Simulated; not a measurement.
**Run report: GaCo, single-point calculation**

The run: single-point calculation of GaCo (Pm-3m, 10 atoms in the cell). Method and program: DFT LDA, scalar-relativistic, plane waves, PAW, no spin polarisation.

The structure derives from an entry of the Crystallography Open Database. Figures and captions count atoms from 1; the log counts them from 0 in places.

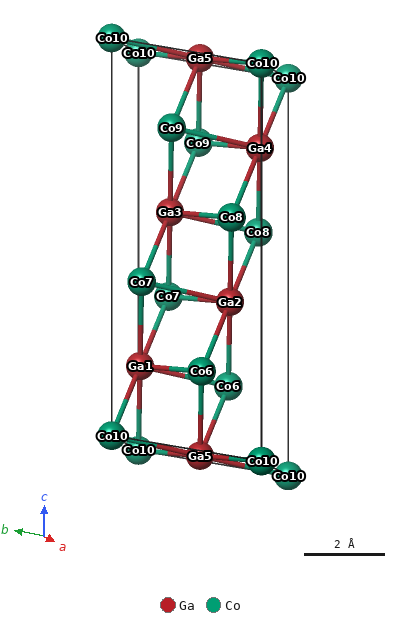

Figure 1. The structure (ball-and-stick view of the cell of the calculation, seen at an oblique angle; atoms are numbered from 1 in the order of the input).

### Input file
```yaml
crystal:
  lattice:
    - [0.0, 0.0, -2.8095439954]
    - [-2.8095439954, 2.8095439954, 0.0]
    - [5.6190879908, 8.4286319861, 0.0]
  atoms:
    - { symbol: Ga, position: [0.5, 0.9, 0.2] }
    - { symbol: Ga, position: [0.5, 0.3, 0.4] }
    - { symbol: Ga, position: [0.5, 0.7, 0.6] }
    - { symbol: Ga, position: [0.5, 0.1, 0.8] }
    - { symbol: Ga, position: [0.5, 0.5, 0.0] }
    - { symbol: Co, position: [0.0, 0.4, 0.2] }
    - { symbol: Co, position: [0.0, 0.8, 0.4] }
    - { symbol: Co, position: [0.0, 0.2, 0.6] }
    - { symbol: Co, position: [0.0, 0.6, 0.8] }
    - { symbol: Co, position: [0.0, 1.0, 0.0] }
basis:
  ecutwfc: 520.0
kpoints:
  mp_grid: { grid: [15, 11, 5] }
hamiltonian:
  xc: lda
  pseudopotentials: { kind: paw }
scf:
  occupations: { method: gaussian, width: 0.15 }
output:
  forces: true
  stress: true
  eigenvalues: true
  write_density: true
  write_potential: true
  elf: true
  volumetric_format: npy
```

Hardware: 4 threads of Arm Neoverse N1, 98 GiB of memory available, shared host.

Launched with:
```bash
dft run input.yaml --threads 4 --pin off --max-ram 8192MiB --backend cpu --events-out ev --progress --plain --runs-dir out
```

### The program's output
```
Warning: crystal.symmetry: narrowed to the stabiliser of the k-point mesh — unitary ops 40 → 20; excluded 20 operations that carry a point of the 15×11×5 mesh (shift [0, 0, 0]) off the mesh (the run samples exactly the mesh kpoints.mp_grid names, as under crystal.symmetry.detect: false, and its converged state has the mesh's symmetry, not the crystal's; ε∞, the Born charges and the force constants of a linear response (`dielectric:` by the response, `phonons.method: dfpt`) are averaged over those of the crystal's operations that the state keeps within a tolerance, where `mesh_tensors`, `unaveraged_element` or `gamma_mean_max_change_ev_ang2` stands beside them; a row that `dielectric.field_direction` solves alone is averaged likewise, with nothing beside; a Γ-centred mesh of equal divisions is mapped onto itself by every operation and keeps the whole group, as does a half-shifted one under kpoints.further_shifts: images)
Engine: dft, aarch64-unknown-linux-gnu
Pseudopotentials: kind: paw
Pseudopotential: Ga, paw, valence charge 13, recommended cutoff 420 eV (normal), Ga.paw
Pseudopotential: Co, paw, valence charge 17, recommended cutoff 420 eV (normal), Co.paw
Functional definition: SPW92
  exchange = slater_x
  correlation = pw_c
Crystal: 10 atoms, lattice volume = 110.886 Å³
Basis set: ecut = 520 eV, 3009 PW (Γ)
Bands: 90, of which v1, the nominal top of the filled ones, is band 75 counted from 1 (74 counted from 0)
Symmetry: 20 space group operations
k-points: 224 of 825
Non-local potential: Ga, projectors of the file, l = 0: 2, l = 1: 2, l = 2: 3, l = 3: 1
Non-local potential: Co, projectors of the file, l = 0: 3, l = 1: 2, l = 2: 3, l = 3: 1
PAW form: soft (Blöchl's): semilocal exchange-correlation on the pseudo side does not see the compensation charge
PAW frozen core: Ga, regenerated for the run's functional, and the local potential with it (the file was generated under x = pbe(κ = 0.804, μ = 0.2195149727645171), c = pbe(β = 0.06672455060314922))
PAW frozen core: Co, regenerated for the run's functional, and the local potential with it (the file was generated under x = pbe(κ = 0.804, μ = 0.2195149727645171), c = pbe(β = 0.06672455060314922))
PAW one-centre angular grid: Ga, 590 points (default); XC on 64 Gauss nodes
PAW one-centre angular grid: Co, 590 points (default); XC on 64 Gauss nodes
Initial density: superposition of atomic densities (neutral atoms: chi_scale 0, normalization atom), corrected by the library's trained network
Initial wavefunctions: pseudopotential atomic-orbital guess
Functional: x = slater, c = lda
SCF iter   1: F=—  HF=-43852.575743 eV  |F-HF|=—  |Δ(HF+E_count)|=         —  Δρ=2.14e-2  dr2=2.61e-1  ethr=1.77e-3  ⟨swp⟩=5.1  Hψ=67825  notcnv=0  defer=157
preconditioner: auto → Kerker (q_TF=auto, 2.869 Å⁻¹)  [metal: Δε(μ)=0.001 eV  Ē_g=12.624 eV  σ=0.150 eV  W_gap=0.01  n_scr=42 (ndim 8)  ℏωp=37.0 eV  f_vac=0.000  D(μ)=5.97/eV (n_scr^D=54)]
SCF iter   2: F=—  HF=-43852.540494 eV  |F-HF|=—  |Δ(HF+E_count)|=   3.52e-2  Δρ=6.91e-3  dr2=3.16e-2  ethr=1.74e-4  ⟨swp⟩=2.5  Hψ=40164  notcnv=0  defer=1100
SCF iter   3: F=—  HF=-43852.536790 eV  |F-HF|=—  |Δ(HF+E_count)|=   3.70e-3  Δρ=1.80e-3  dr2=2.37e-3  ethr=2.11e-5  ⟨swp⟩=1.8  Hψ=23590  notcnv=0  defer=1100
SCF iter   4: F=—  HF=-43852.536166 eV  |F-HF|=—  |Δ(HF+E_count)|=   6.23e-4  Δρ=5.92e-4  dr2=4.88e-4  ethr=1.58e-6  ⟨swp⟩=2.0  Hψ=30152  notcnv=0  defer=1100
SCF iter   5: F=—  HF=-43852.536090 eV  |F-HF|=—  |Δ(HF+E_count)|=   7.63e-5  Δρ=3.66e-4  dr2=9.21e-5  ethr=3.25e-7  ⟨swp⟩=2.0  Hψ=30540  notcnv=0  defer=1100
SCF iter   6: F=—  HF=-43852.535980 eV  |F-HF|=—  |Δ(HF+E_count)|=   1.10e-4  Δρ=9.40e-5  dr2=7.57e-6  ethr=6.14e-8  ⟨swp⟩=2.0  Hψ=29929  notcnv=0  defer=1100
SCF iter   7: F=—  HF=-43852.535979 eV  |F-HF|=—  |Δ(HF+E_count)|=   1.06e-6  Δρ=2.54e-5  dr2=6.01e-7  ethr=5.05e-9  ⟨swp⟩=2.5  Hψ=33022  notcnv=0  defer=1100
SCF iter   8: F=-43852.535979 eV  HF=-43852.535979 eV  |F-HF|=1.49e-8  |Δ(HF+E_count)|=   1.06e-7  Δρ=4.44e-6  dr2=1.83e-8  ethr=6.67e-11  ⟨swp⟩=13.0  Hψ=154812  notcnv=0
SCF 1 converged in 8 iterations: F = -43852.535979 eV  dr2 = 1.83e-8
  greatest PAW one-centre occupation: 1.002 electrons in one spin orbital (limit 2), on the Co atom at site 9 (counted from 0), in its partial waves of l = 1
```

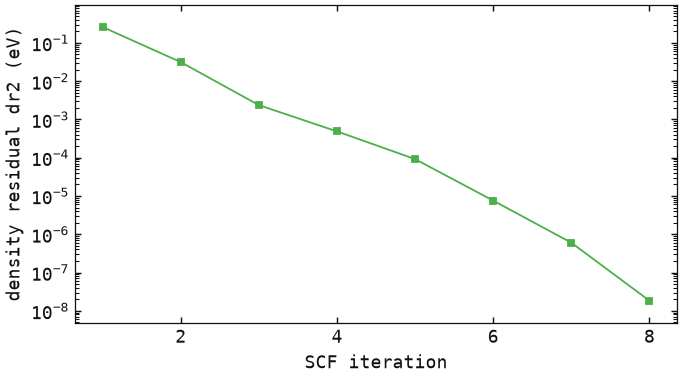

Figure 2. Convergence of the self-consistent field: density residual dr2 against the SCF iteration. The residual falls at every step.

```
SCF converged after 8 iterations
Free energy (F): -43852.535979 eV
Harris-Foulkes:  -43852.535979 eV  (|F-HF|=1.49e-8)
Internal energy: -43852.468140 eV  (E = F + TS)
E sigma→0 (E₀):  -43852.502060 eV
Entropy (-TS):   -0.067838 eV (-6.784 meV/atom)
Fermi energy:    18.032103 eV
--- Per-component energies (eV) ---
  E_band       = -920.624863
  E_kinetic    = 2887.464715
  E_local      = -21669.049839  (includes V_loc(G=0)·N_el)
  E_nonlocal   = 4459.625097
  E_hartree    = 9644.527155
  E_xc         = -1145.072510
  E_vxc        = -1333.155519  (∫ρ·V_xc dr)
  E_paw        = -16848.538486  (= ΣΔE_a)
  E_vpaw       = -4554.580404  (= ΣTr[D̂ρ^β])
  E_aug_tail   = 0.000020  (compensation charges beyond the density's cutoff)
  E_ewald      = -21192.157945
  E_core_change = 10.733653  (= ΣΔE_core)
  E_smearing   = -0.067838  (= −TS)
  E_closure    = -0.000000  (closes the sum)
  Σ components = -43852.535979   (vs F -43852.535979, Δ=0.00e0)
--- Forces (eV/Å), atoms counted from 1 ---
  atom   1  Ga     0.00000000     0.00000000     0.00000000
  atom   2  Ga    -0.00000000     0.00000000     0.00000000
  atom   3  Ga     0.00000000     0.00000000     0.00000000
  atom   4  Ga    -0.00000000     0.00000000     0.00000000
  atom   5  Ga     0.00000000     0.00000000     0.00000000
  atom   6  Co     0.00000000    -0.00000000     0.00000000
  atom   7  Co     0.00000000     0.00000000    -0.00000000
  atom   8  Co     0.00000000     0.00000000     0.00000000
  atom   9  Co     0.00000000     0.00000000    -0.00000000
  atom  10  Co     0.00000000     0.00000000     0.00000000
  max |Σ_I F_I| component: 6.31e-29 eV/Å
--- Stress (GPa, compression-positive) ---
        0.047817      -0.009381       0.000000
       -0.009381       0.040047       0.000000
        0.000000      -0.000000       0.046904
  P = ⅓ Tr σ = 0.0449 GPa (0.449 kbar)
--- Band table (eV; the first three rows and the last of 224) ---
  k-point 0: bands = ["-75.9415", "-75.9387", "-75.9387", "-75.9343", "-75.9343", "-39.7008", "-39.7008", "-39.7004", "-39.7004", "-39.6746", "-39.6746", "-39.6739", "-39.6739", "-39.6576", "-39.6573", "-39.6570", "-39.6543", "-39.6543", "-39.6493", "-39.6493", "2.6466", "2.6467", "2.7086", "2.7086", "2.7272", "2.7272", "2.8104", "2.8104", "2.8385", "2.8385", "2.9410", "2.9410", "2.9489", "2.9489", "2.9591", "2.9591", "3.0198", "3.0198", "3.0410", "3.0410", "3.0671", "3.0671", "3.0671", "3.1918", "3.1918", "5.3192", "6.9015", "6.9015", "10.7859", "10.7859", "13.9851", "13.9851", "14.7602", "14.7602", "15.0673", "15.0673", "15.0785", "15.0785", "15.1864", "15.1867", "15.8987", "15.8987", "16.2615", "16.2615", "16.6459", "16.6459", "16.7086", "16.7086", "16.7564", "16.7564", "17.0535", "17.0535", "17.2492", "17.2493", "17.2496", "18.0219", "18.0219", "20.4081", "20.4081", "20.9239", "20.9239", "21.5460", "21.5460", "23.0736", "23.0736", "23.4237", "23.4238", "23.4238", "25.8625", "25.8625"]
  k-point 1: bands = ["-75.9414", "-75.9396", "-75.9377", "-75.9350", "-75.9338", "-39.7037", "-39.7031", "-39.6969", "-39.6964", "-39.6805", "-39.6798", "-39.6690", "-39.6684", "-39.6584", "-39.6578", "-39.6572", "-39.6553", "-39.6532", "-39.6501", "-39.6488", "2.6509", "2.6550", "2.6774", "2.7036", "2.7502", "2.7513", "2.7736", "2.8018", "2.8159", "2.9109", "2.9114", "2.9323", "2.9354", "2.9533", "2.9669", "2.9996", "3.0027", "3.0259", "3.0355", "3.0522", "3.0633", "3.0650", "3.0664", "3.1336", "3.2337", "5.3831", "6.3383", "7.5740", "10.0159", "11.3452", "14.0302", "14.1892", "14.7040", "14.8303", "14.8506", "15.0299", "15.1176", "15.1672", "15.1822", "15.1893", "15.7054", "15.9814", "16.0886", "16.5332", "16.6073", "16.6264", "16.6829", "16.7257", "16.8005", "16.8275", "16.9860", "17.1167", "17.2003", "17.2107", "17.2402", "17.8456", "18.2961", "19.7395", "20.8294", "20.9840", "21.1416", "21.3078", "21.8859", "22.0320", "23.1983", "23.2482", "23.5414", "24.5110", "25.0802", "26.7169"]
  k-point 2: bands = ["-75.9410", "-75.9404", "-75.9367", "-75.9358", "-75.9335", "-39.7051", "-39.7045", "-39.6920", "-39.6914", "-39.6865", "-39.6857", "-39.6642", "-39.6638", "-39.6606", "-39.6601", "-39.6568", "-39.6561", "-39.6521", "-39.6511", "-39.6485", "2.6609", "2.6630", "2.6797", "2.6813", "2.7198", "2.7704", "2.7854", "2.8057", "2.8185", "2.8580", "2.9278", "2.9282", "2.9683", "2.9852", "2.9872", "2.9881", "3.0075", "3.0305", "3.0487", "3.0515", "3.0587", "3.0598", "3.0639", "3.0642", "3.2557", "5.5750", "5.8942", "8.3394", "9.1699", "11.6107", "14.2454", "14.5470", "14.5708", "14.6726", "14.9033", "14.9712", "15.1477", "15.1692", "15.1951", "15.1951", "15.4052", "16.0056", "16.0223", "16.5825", "16.5855", "16.7052", "16.7100", "16.8213", "16.8556", "16.9187", "16.9687", "17.0546", "17.1072", "17.1713", "17.2135", "17.7600", "18.6743", "19.1573", "20.6836", "21.0511", "21.1512", "21.5497", "21.9042", "22.3275", "22.6306", "22.8225", "23.8804", "24.4067", "26.1970", "27.6021"]
  k-point 223: bands = ["-75.9340", "-75.9340", "-75.9334", "-75.9333", "-75.9330", "-39.7053", "-39.7051", "-39.7046", "-39.7042", "-39.7041", "-39.7040", "-39.7039", "-39.6929", "-39.6879", "-39.6824", "-39.6777", "-39.6598", "-39.6555", "-39.6522", "-39.6505", "2.6653", "2.6732", "2.7308", "2.7548", "2.7797", "2.8330", "2.8374", "2.8502", "2.8591", "2.8805", "2.8989", "2.8989", "2.9107", "2.9161", "2.9175", "2.9218", "2.9233", "2.9438", "2.9457", "3.0005", "3.1490", "3.1512", "3.1767", "3.2492", "3.2543", "10.8900", "11.0030", "11.2478", "11.6187", "11.6338", "13.0832", "13.2924", "13.3317", "14.3333", "14.4566", "14.5409", "14.6256", "14.6963", "14.9878", "15.0261", "15.4786", "15.6015", "15.9207", "15.9921", "16.4020", "16.7441", "16.8218", "16.8351", "16.8403", "16.8488", "16.9647", "16.9697", "16.9773", "17.0715", "17.6608", "17.7723", "17.8176", "18.1171", "18.2160", "18.5420", "20.6844", "20.7087", "21.5883", "21.6036", "21.7212", "22.0562", "22.5215", "23.3129", "23.9524", "24.0001"]
```

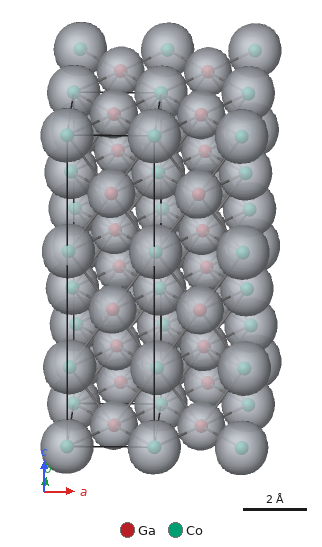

Figure 3. Isosurface of the valence electron density at 0.8 e/Å³ (grey), seen at an oblique angle. Sticks mark near contacts. The outline is the calculation cell. At this value the density breaks into separate islands; it holds about 80 % of the electrons treated as valence (semicore included). It is pinched off along the Ga–Co (2.43 Å) contacts. On the grid the lowest density along these lines, outside the cores, is 0.37 e/Å³ (Ga–Co, 2.43 Å). Core electrons are frozen (PAW), so the fields are smoothed inside the atomic spheres.

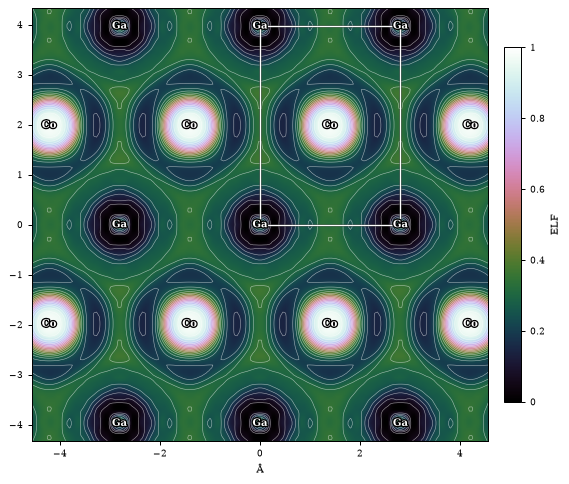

Figure 4. Electron localisation function on the (001) plane of the calculation cell. The section cuts through Ga and Co sites. Ga–Co (2.43 Å): the ELF is about 0.30 at the midpoint (no localised pair between them). The strong features right at Co lie inside the PAW spheres (semicore, d or f shells) and say nothing about bonding.

### Key numbers

```json
{"quantity": "outcome", "value": "converged"}
{"quantity": "space group (tolerance 0.01 Å)", "value": "Pm-3m (221)"}
{"quantity": "electrons treated", "value": "150"}
{"quantity": "free energy", "value": "−43852.5360 eV"}
{"quantity": "Fermi energy", "value": "18.032 eV"}
{"quantity": "gap on the k-point mesh", "value": "none (metallic)"}
{"quantity": "pressure", "value": "0.04 GPa"}
{"quantity": "largest force (length of the vector)", "value": "under 0.001 eV/Å"}
{"quantity": "wall time", "value": "2 min (CPU time 7.9 min)"}
{"quantity": "peak memory", "value": "2.1 GiB"}
```

Warnings of the run: the k-point mesh lowers the symmetry that the run can use. The run has no spin polarisation, so a magnetic state may lie lower.
